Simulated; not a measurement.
# How the lattice of KCl takes up heat

Sylvite (KCl), cubic, space group Fm3̄m (No. 225), a = 6.077 Å. The phonons behind the curve were computed with LDA from displaced atoms in supercells that cover a 6 × 6 × 6 mesh of wavevectors (a plane-wave cutoff of 420 eV and 6 × 6 × 6 k-points for the unit cell), at the computed lattice constants.

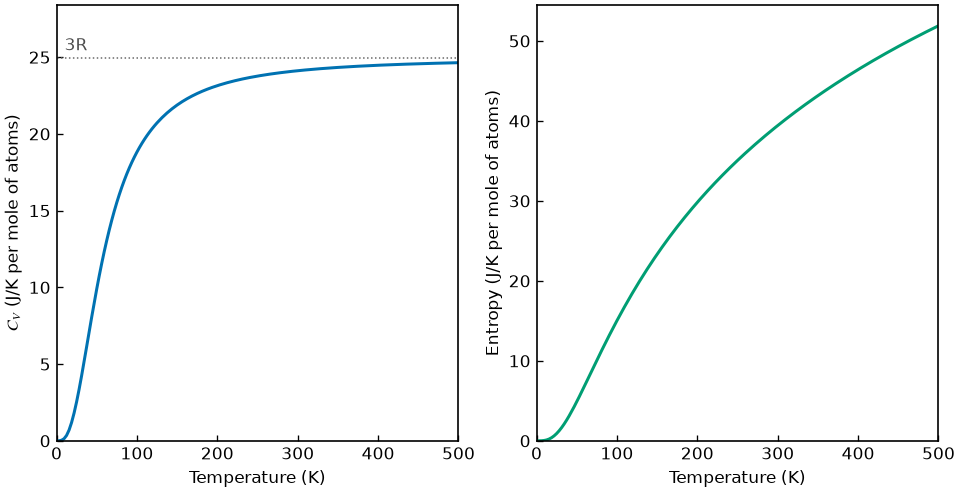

At 300 K the heat capacity is 24.1 J/K per mole of atoms, 97 % of the classical 3R = 24.9. Half of 3R is reached at 60 K and 90 % at 168 K. The highest phonon frequency is 222 cm⁻¹, which corresponds to 319 K: far below that temperature the stiffest modes are hardly excited. The vibrational entropy at 300 K is 39.4 J/K per mole of atoms. The calculation is harmonic and at constant volume, so a measured heat capacity at constant pressure lies somewhat higher at high temperature.

Measured cost: 21 min on 8 threads of Arm Neoverse V1, shared host (finite-displacement phonons and thermal conductivity, LDA, KCl, 2 atoms in the unit cell, k-mesh 6×6×6, cutoff 420 eV, q-mesh 6×6×6, third-order supercell 3×3×3, dense mesh 17×17×17).
